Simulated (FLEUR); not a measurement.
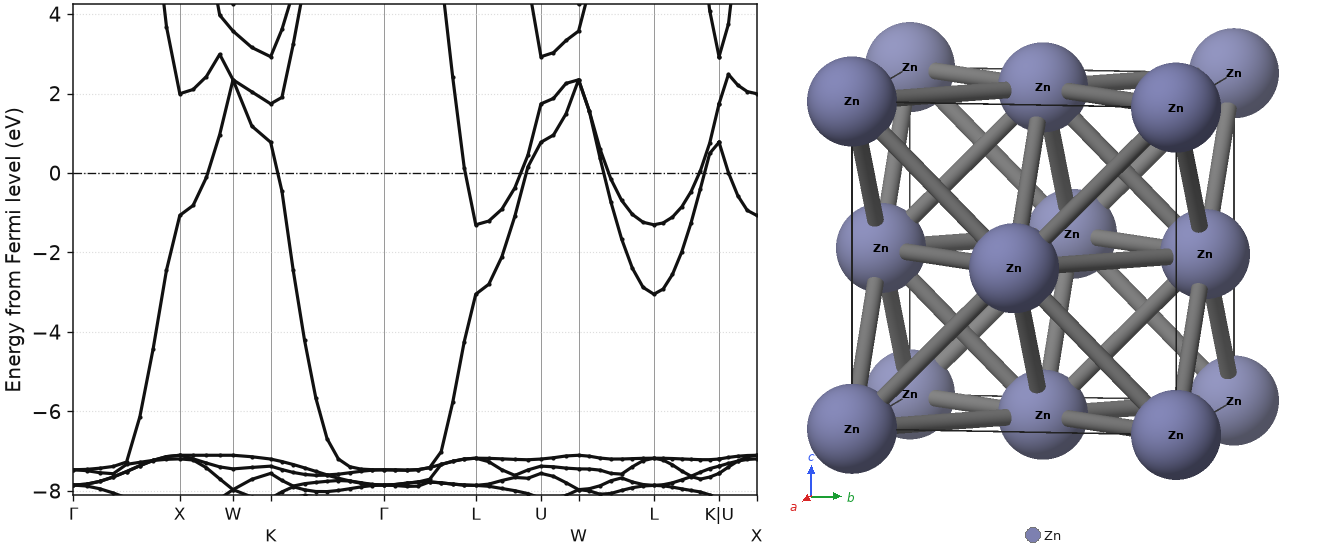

Band structure, beside the structure. Energies are counted from the Fermi level. The path has few k points, so lines between them are rough.

System: fcc Zn, space group Fm-3m, 1 atom in the primitive cell.

```cif
data_structure
_symmetry_space_group_name_H-M 'Fm-3m'
_symmetry_Int_Tables_number 225
_cell_length_a 3.9296
_cell_length_b 3.9296
_cell_length_c 3.9296
_cell_angle_alpha 90.000
_cell_angle_beta 90.000
_cell_angle_gamma 90.000
_cell_volume 60.68
loop_
_atom_site_label
_atom_site_type_symbol
_atom_site_symmetry_multiplicity
_atom_site_Wyckoff_symbol
_atom_site_fract_x
_atom_site_fract_y
_atom_site_fract_z
_atom_site_occupancy
Zn1 Zn 4 a 0.00000 0.00000 0.00000 1
```

Level of theory: r2SCAN, all-electron, no spin polarisation, no spin-orbit coupling, 12×12×12 k mesh, Fermi-Dirac smearing of 0.05 eV; code FLEUR.

Question: Is there a gap at the Fermi level?

Answer: A metal: bands cross the Fermi level along this path.

The meta-GGA is that of a development version, with a GGA for the radial functions and cores and without core tails. This isn't the form of Zn at room conditions, which is hcp. Bands are joined in order of energy, so crossings between the computed points show as kinks or gaps.

A run of the r2SCAN band structure behind this took 18 s of wall time on one thread of Arm Neoverse V2. Launch command: `inpgen -f crystal.txt -profile fastHighL; fleur_MPI; fleur_MPI (bands)`. The host was shared, so the time is rough.
